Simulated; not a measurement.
# Magnetic order of KNiF₃ against temperature

KNiF₃, cubic, space group Pm3̄m (No. 221), a = 4.000 Å. Exchange couplings were computed with PBEsol+U (a plane-wave cutoff of 420 eV and 4 × 8 × 8 k-points for the magnetic cell of 10 atoms), with U = 6 eV on Ni d, in the antiferromagnetic state. A classical Heisenberg model with these couplings (pairs out to 5.7 Å, 768 spins in a periodic cell) was then sampled by Monte Carlo. The order parameter is 1 when all spins follow the pattern of the state that the couplings come from.

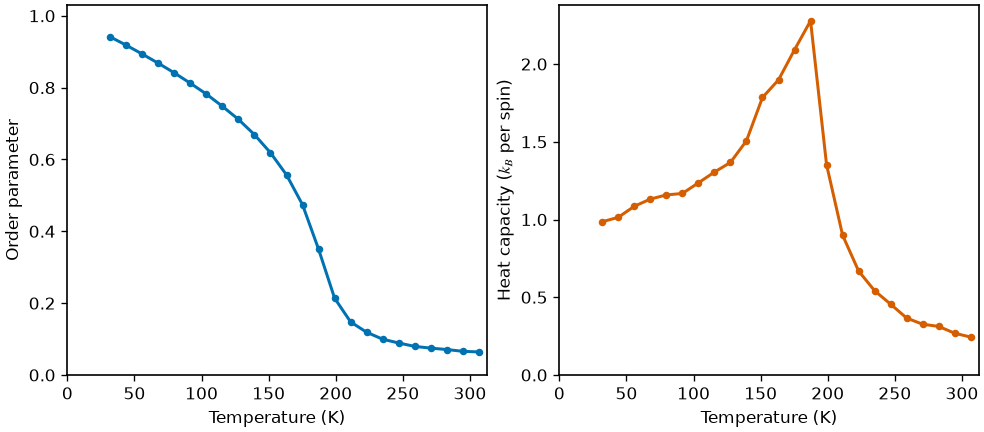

The heat capacity is highest at 187 K, and the order parameter falls through one half at 172 K. Mean-field theory with the same couplings gives 267 K, 42 % more: it leaves out fluctuations, and the small cell moves the peak down by a few per cent too. The measured Néel temperature is about 245 K (arXiv:2110.13026); the peak computed here lies 24 % below it.

The run (SCF, exchange couplings and bands, from a saved state, PBEsol+U, spin-polarised, KNiF3, 10 atoms, k-mesh 4×8×8, cutoff 420 eV) took 1.8 min on 4 threads of Intel Xeon Platinum 8488C (Sapphire Rapids), shared host. The earlier runs whose files it reads are not counted.
